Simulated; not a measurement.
MgO: single-point calculation

MgO (Fm-3m, 32 atoms in the cell), computed with DFT, PBE, plane waves, PAW, no spin polarisation.

The structure derives from a Materials Project entry.

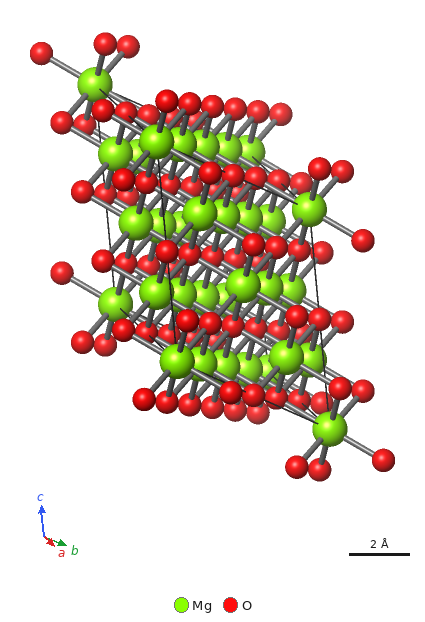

Fig. 1: The input geometry (ball-and-stick view of the cell of the calculation, seen slightly off an axis; bonded neighbours outside the cell are drawn too). Near neighbours in the crystal (not all of them lie inside the picture): Mg has 6 O at 2.13 Å; O has 6 Mg at 2.13 Å.

### Input file
```yaml
crystal:
  lattice:
    - [-4.2535896552, -4.2535896552, -4.2535896552]
    - [-4.2535896552, 4.2535896552, 4.2535896552]
    - [4.2535896552, 4.2535896552, -4.2535896552]
  atoms:
    - { symbol: Mg, position: [0.0, 0.75, 0.25] }
    - { symbol: Mg, position: [0.75, 0.75, 0.5] }
    - { symbol: Mg, position: [0.5, 0.75, 0.75] }
    - { symbol: Mg, position: [0.0, 0.25, 0.75] }
    - { symbol: Mg, position: [1.0, 0.0, 0.0] }
    - { symbol: Mg, position: [0.75, 0.0, 0.25] }
    - { symbol: Mg, position: [0.5, 0.0, 0.5] }
    - { symbol: Mg, position: [0.25, 0.0, 0.75] }
    - { symbol: Mg, position: [0.25, 0.75, 0.0] }
    - { symbol: Mg, position: [0.0, 0.5, 0.5] }
    - { symbol: Mg, position: [0.75, 0.5, 0.75] }
    - { symbol: Mg, position: [0.75, 0.25, 0.0] }
    - { symbol: Mg, position: [0.5, 0.25, 0.25] }
    - { symbol: Mg, position: [0.25, 0.25, 0.5] }
    - { symbol: Mg, position: [0.5, 0.5, 0.0] }
    - { symbol: Mg, position: [0.25, 0.5, 0.25] }
    - { symbol: O, position: [0.25, 0.0, 0.25] }
    - { symbol: O, position: [0.0, 0.0, 0.5] }
    - { symbol: O, position: [0.75, 0.0, 0.75] }
    - { symbol: O, position: [0.25, 0.5, 0.75] }
    - { symbol: O, position: [0.25, 0.25, 0.0] }
    - { symbol: O, position: [0.0, 0.25, 0.25] }
    - { symbol: O, position: [0.75, 0.25, 0.5] }
    - { symbol: O, position: [0.5, 0.25, 0.75] }
    - { symbol: O, position: [0.5, 0.0, 0.0] }
    - { symbol: O, position: [0.25, 0.75, 0.5] }
    - { symbol: O, position: [0.0, 0.75, 0.75] }
    - { symbol: O, position: [0.0, 0.5, 0.0] }
    - { symbol: O, position: [0.75, 0.5, 0.25] }
    - { symbol: O, position: [0.5, 0.5, 0.5] }
    - { symbol: O, position: [0.75, 0.75, 0.0] }
    - { symbol: O, position: [0.5, 0.75, 0.25] }
basis:
  ecutwfc: 420
  xc_grid: 2
kpoints:
  mp_grid: { grid: [2, 2, 2], shift: [0.5, 0.5, 0.5] }
hamiltonian:
  xc: pbe
scf:
  occupations: { method: gaussian, width: 0.02 }
  mixing: { algorithm: broyden, beta: 0.3, ndim: 8 }
output:
  forces: true
  eigenvalues: true
  stress: true
```

Run as:
```bash
dft run input.yaml --threads 8 --pin off --max-ram 14336MiB --backend cpu --events-out ev --progress --plain --runs-dir out
```

### What the program printed
```
Engine: dft, aarch64-unknown-linux-gnu
Pseudopotentials: kind: paw
Pseudopotential: Mg, paw, valence charge 10, recommended cutoff 420 eV (normal), Mg.paw
Pseudopotential: O, paw, valence charge 6, recommended cutoff 420 eV (normal), O.paw
Functional definition: PBE
  parameter kappa = 0.804
  parameter beta = 0.06672455060314922
  exchange = pbe_x(kappa = kappa, mu = beta*pi^2/3)
  correlation = pbe_c(beta = beta)
Crystal: 32 atoms, lattice volume = 307.841 Å³
Basis set: ecut = 420 eV, 6051 PW (Γ), exchange–correlation on 100×100×100 points (8 copies of the dense FFT grid, shifted against one another)
Bands: 160, of which v1, the nominal top of the filled ones, is band 128 counted from 1 (127 counted from 0)
Symmetry: 768 space group operations
Space group: Fm-3m (ITA 225), of the structure as read, at distance tolerance 6.8e-5 Å
k-points: 2 of 8
Non-local potential: Mg, projectors of the file, l = 0: 3, l = 1: 2, l = 2: 1
Non-local potential: O, projectors of the file, l = 0: 2, l = 1: 2, l = 2: 1
PAW form: soft (Blöchl's): semilocal exchange-correlation on the pseudo side does not see the compensation charge
PAW one-centre angular grid: Mg, 110 points (default); XC on 64 Gauss nodes
PAW one-centre angular grid: O, 110 points (default); XC on 64 Gauss nodes
Initial density: superposition of atomic densities (neutral atoms: chi_scale 0, normalization atom), corrected by the library's trained network
Initial wavefunctions: pseudopotential atomic-orbital guess
Functional: x = pbe(κ = 0.804, μ = 0.2195149727645171), c = pbe(β = 0.06672455060314922)
SCF iter   1: F=—  HF=-39906.225167 eV  |F-HF|=—  |Δ(HF+E_count)|=         —  Δρ=5.21e-4  dr2=1.33e-4  ethr=1.77e-3  ⟨swp⟩=6.0  Hψ=1350  notcnv=0  defer=2
preconditioner: auto → Resta (q_TF=auto, 2.646 Å⁻¹)  ε∞=3.4  [insulator: Δε(μ)=5.896 eV  Ē_g=15.618 eV  σ=0.020 eV  W_gap=1.00  n_scr=86 (ndim 8)  ℏωp=23.9 eV  f_vac=0.000  D(μ)=0.00/eV (n_scr^D=0)  ε∞_Penn≈3.4]
SCF iter   2: F=—  HF=-39906.224445 eV  |F-HF|=—  |Δ(HF+E_count)|=   7.22e-4  Δρ=3.55e-4  dr2=4.54e-5  ethr=5.19e-8  ⟨swp⟩=3.0  Hψ=737  notcnv=0  defer=37  κ⁻¹=1.0e0(r=1)
SCF iter   3: F=—  HF=-39906.225065 eV  |F-HF|=—  |Δ(HF+E_count)|=   6.20e-4  Δρ=2.36e-4  dr2=2.33e-5  ethr=1.77e-8  ⟨swp⟩=2.5  Hψ=368  notcnv=0  defer=13  κ⁻¹=6.7e-2(r=2)
automatic band count: iteration 3 solves 148 bands in place of 160: the levels show a gap, and the empty bands left out lie too high to hold charge; the band table lists the bands solved (type scf.n_extra_bands for more)
SCF iter   4: F=—  HF=-39906.225609 eV  |F-HF|=—  |Δ(HF+E_count)|=   5.45e-4  Δρ=4.38e-5  dr2=1.00e-6  ethr=9.11e-9  ⟨swp⟩=2.0  Hψ=525  notcnv=0  defer=13  κ⁻¹=9.1e-4(r=3)
SCF iter   5: F=—  HF=-39906.225626 eV  |F-HF|=—  |Δ(HF+E_count)|=   1.63e-5  Δρ=1.68e-5  dr2=3.76e-7  ethr=3.93e-10  ⟨swp⟩=2.0  Hψ=525  notcnv=0  defer=13  κ⁻¹=3.0e-5(r=4)
SCF iter   6: F=-39906.225627 eV  HF=-39906.225627 eV  |F-HF|=2.58e-8  |Δ(HF+E_count)|=   1.54e-6  Δρ=4.05e-6  dr2=1.90e-8  ethr=3.91e-11  ⟨swp⟩=7.0  Hψ=1152  notcnv=0
SCF 1 converged in 6 iterations: F = -39906.225627 eV  dr2 = 1.90e-8
  greatest PAW one-centre occupation: 1.000 electrons in one spin orbital (limit 2), on the Mg atom at site 15 (counted from 0), in its partial waves of l = 0
```

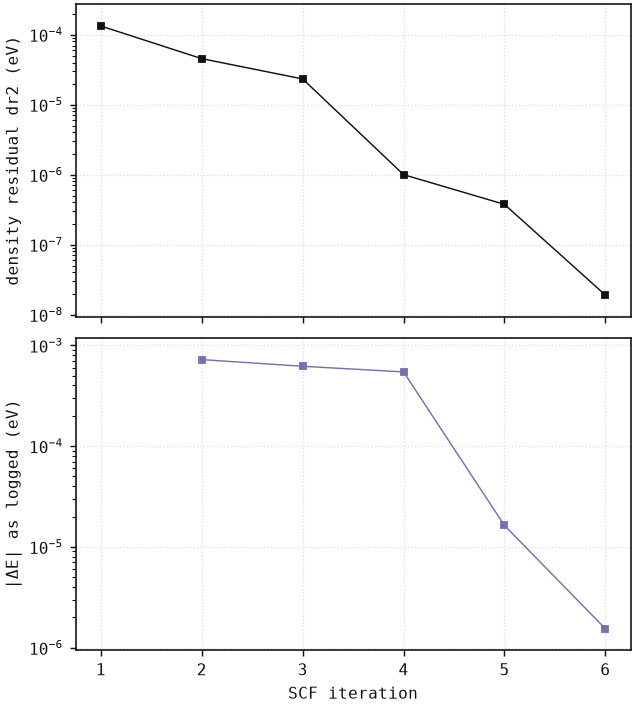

Fig. 2: Convergence of the self-consistent field: density residual dr2 and size of the energy change against the SCF iteration. The residual falls at every step.

```
SCF converged after 6 iterations
Stability not checked: this state was not tested for a lower state beside it, because the mixer in use, unlike msr1, does not test its closes by its own steps (another_mixer; see scf.mixing.algorithm and scf.lower_state_search)
Free energy (F): -39906.225627 eV
Harris-Foulkes:  -39906.225627 eV  (|F-HF|=2.58e-8)
Internal energy: -39906.225627 eV  (E = F + TS)
E sigma→0 (E₀):  -39906.225627 eV
Fermi energy:    10.499665 eV
--- Per-component energies (eV) ---
  E_band       = -4778.093953
  E_kinetic    = 4080.183960
  E_local      = -25934.377775  (includes V_loc(G=0)·N_el)
  E_nonlocal   = 2284.020832
  E_hartree    = 8975.043167
  E_xc         = -1680.414790
  E_vxc        = -2153.125875  (∫ρ·V_xc dr)
  E_paw        = -7202.262202  (= ΣΔE_a)
  E_vpaw       = -1004.916099  (= ΣTr[D̂ρ^β])
  E_aug_tail   = 0.039537  (compensation charges beyond the density's cutoff)
  E_ewald      = -20428.458356
  E_smearing   = -0.000000  (= −TS)
  E_closure    = -0.000000  (closes the sum)
  Σ components = -39906.225627   (vs F -39906.225627, Δ=0.00e0)
--- Forces (eV/Å), atoms counted from 1 ---
  atom   1  Mg    -0.00000000     0.00000000    -0.00000000
  atom   2  Mg    -0.00000000     0.00000000    -0.00000000
  atom   3  Mg    -0.00000000    -0.00000000     0.00000000
  atom   4  Mg     0.00000000     0.00000000     0.00000000
  atom   5  Mg     0.00000000     0.00000000    -0.00000000
  atom   6  Mg     0.00000000    -0.00000000    -0.00000000
  atom   7  Mg    -0.00000000     0.00000000    -0.00000000
  atom   8  Mg    -0.00000000    -0.00000000    -0.00000000
  atom   9  Mg     0.00000000    -0.00000000     0.00000000
  atom  10  Mg    -0.00000000    -0.00000000    -0.00000000
  atom  11  Mg    -0.00000000    -0.00000000    -0.00000000
  atom  12  Mg     0.00000000     0.00000000    -0.00000000
  atom  13  Mg     0.00000000     0.00000000     0.00000000
  atom  14  Mg    -0.00000000     0.00000000    -0.00000000
  atom  15  Mg    -0.00000000     0.00000000    -0.00000000
  atom  16  Mg     0.00000000    -0.00000000    -0.00000000
  atom  17  O     -0.00000000     0.00000000    -0.00000000
  atom  18  O     -0.00000000     0.00000000     0.00000000
  atom  19  O     -0.00000000     0.00000000    -0.00000000
  atom  20  O     -0.00000000     0.00000000     0.00000000
  atom  21  O     -0.00000000     0.00000000    -0.00000000
  atom  22  O      0.00000000     0.00000000     0.00000000
  atom  23  O      0.00000000     0.00000000     0.00000000
  atom  24  O     -0.00000000     0.00000000     0.00000000
  atom  25  O     -0.00000000     0.00000000    -0.00000000
  atom  26  O     -0.00000000     0.00000000     0.00000000
  atom  27  O      0.00000000    -0.00000000     0.00000000
  atom  28  O     -0.00000000    -0.00000000     0.00000000
  atom  29  O      0.00000000    -0.00000000     0.00000000
  atom  30  O     -0.00000000     0.00000000    -0.00000000
  atom  31  O      0.00000000     0.00000000     0.00000000
  atom  32  O     -0.00000000    -0.00000000     0.00000000
  max |Σ_I F_I| component: 5.78e-26 eV/Å
--- Stress (GPa, compression-positive) ---
        0.031837       0.000000      -0.000000
        0.000000       0.031837      -0.000000
        0.000000       0.000000       0.031837
  P = ⅓ Tr σ = 0.0318 GPa (0.318 kbar)
--- Band table (eV) ---
  k-point 0: bands = ["-64.6223", "-64.6223", "-64.6223", "-64.6223", "-64.6173", "-64.6173", "-64.6173", "-64.6173", "-64.6173", "-64.6173", "-64.6173", "-64.6173", "-64.6173", "-64.6173", "-64.6173", "-64.6173", "-31.4110", "-31.4110", "-31.4110", "-31.4110", "-31.4110", "-31.4110", "-31.4110", "-31.4110", "-31.4110", "-31.4110", "-31.4110", "-31.4110", "-31.3889", "-31.3889", "-31.3889", "-31.3889", "-31.3776", "-31.3776", "-31.3776", "-31.3776", "-31.3776", "-31.3776", "-31.3776", "-31.3776", "-31.3776", "-31.3776", "-31.3776", "-31.3776", "-31.3673", "-31.3673", "-31.3673", "-31.3673", "-31.3673", "-31.3673", "-31.3673", "-31.3673", "-31.3673", "-31.3673", "-31.3673", "-31.3673", "-31.3544", "-31.3544", "-31.3544", "-31.3544", "-31.3544", "-31.3544", "-31.3544", "-31.3544", "-8.7588", "-8.7588", "-8.7588", "-8.7588", "-7.9916", "-7.9916", "-7.9916", "-7.9916", "-7.9916", "-7.9916", "-7.9916", "-7.9916", "-7.9916", "-7.9916", "-7.9916", "-7.9916", "4.0826", "4.0826", "4.0826", "4.0826", "4.0826", "4.0826", "4.0826", "4.0826", "4.0826", "4.0826", "4.0826", "4.0826", "5.1772", "5.1772", "5.1772", "5.1772", "5.9336", "5.9336", "5.9336", "5.9336", "5.9336", "5.9336", "5.9336", "5.9336", "5.9336", "5.9336", "5.9336", "5.9336", "6.7984", "6.7984", "6.7984", "6.7984", "6.7984", "6.7984", "6.7984", "6.7984", "6.7984", "6.7984", "6.7984", "6.7984", "7.4521", "7.4521", "7.4521", "7.4521", "7.4521", "7.4521", "7.4521", "7.4521", "14.6124", "14.6124", "14.6124", "14.6124", "17.2851", "17.2851", "17.2851", "17.2851", "17.2851", "17.2851", "17.2851", "17.2851", "17.2851", "17.2851", "17.2851", "17.2851", "19.1057", "19.1057", "19.1057", "19.1057"]
  k-point 1: bands = ["-64.6246", "-64.6203", "-64.6203", "-64.6203", "-64.6203", "-64.6186", "-64.6186", "-64.6186", "-64.6186", "-64.6176", "-64.6168", "-64.6168", "-64.6168", "-64.6168", "-64.6161", "-64.6161", "-31.4180", "-31.4180", "-31.4180", "-31.4180", "-31.4097", "-31.4097", "-31.4070", "-31.4028", "-31.4028", "-31.4028", "-31.4028", "-31.3943", "-31.3943", "-31.3943", "-31.3943", "-31.3910", "-31.3910", "-31.3910", "-31.3910", "-31.3819", "-31.3819", "-31.3771", "-31.3771", "-31.3724", "-31.3724", "-31.3680", "-31.3680", "-31.3680", "-31.3680", "-31.3680", "-31.3680", "-31.3680", "-31.3680", "-31.3665", "-31.3665", "-31.3665", "-31.3665", "-31.3610", "-31.3586", "-31.3586", "-31.3586", "-31.3586", "-31.3584", "-31.3584", "-31.3584", "-31.3584", "-31.3543", "-31.3543", "-9.1211", "-8.4714", "-8.4714", "-8.4714", "-8.4714", "-8.1275", "-8.1275", "-8.1275", "-8.1275", "-8.0910", "-7.9077", "-7.9077", "-7.9077", "-7.9077", "-7.8474", "-7.8474", "3.7206", "3.7206", "3.7206", "3.7206", "4.1313", "4.1313", "4.1765", "4.5014", "4.5014", "4.5014", "4.5014", "4.8360", "4.8360", "4.8360", "4.8360", "5.1825", "5.1825", "5.1825", "5.1825", "5.9492", "5.9492", "6.2637", "6.2637", "6.6142", "6.6142", "6.6142", "6.6142", "6.6382", "6.6382", "6.6382", "6.6382", "6.6389", "6.6389", "6.6701", "6.6701", "6.6701", "6.6701", "6.7536", "7.1557", "7.1557", "7.1557", "7.1557", "7.1881", "7.1881", "7.1881", "7.1881", "7.5521", "7.5521", "13.4472", "15.9887", "15.9887", "15.9887", "15.9887", "16.1536", "16.1536", "16.1536", "16.1536", "17.1596", "17.3858", "17.7081", "17.7081", "18.3006", "18.3006", "18.3006", "18.3006", "18.3195", "18.3195", "19.1544"]
```

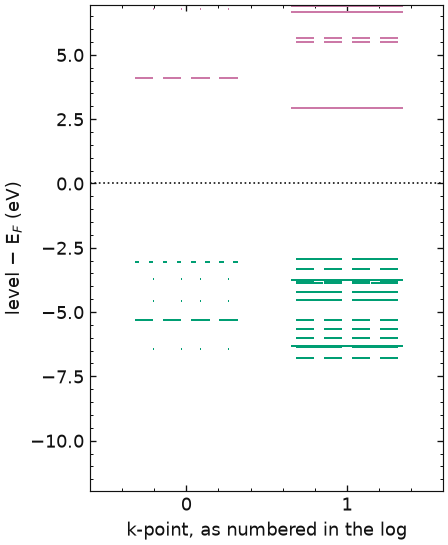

Fig. 3: Kohn–Sham levels near the Fermi level (dotted) at the few k-points that the log prints; levels within 0.02 eV of each other stand side by side. Among these points the highest filled and lowest empty levels are 5.90 eV apart, which is the gap on the mesh.

### Key numbers

```csv
quantity,value
outcome,converged
space group (tolerance 0.01 Å),Fm-3m (225)
electrons treated,256
free energy,−39906.2256 eV
Fermi energy,10.500 eV
gap on the k-point mesh,5.90 eV
pressure,0.03 GPa
largest force (length of the vector),under 0.001 eV/Å
hardware,"8 threads of Arm Neoverse V1, 24 GiB of memory available, shared host"
wall time,2 s (CPU time 12 s)
peak memory,0.73 GiB
```

### Notes

Settings chosen away from the usual ones: scf.mixing.algorithm set to broyden; scf.mixing.beta set to 0.3; scf.mixing.ndim set to 8.
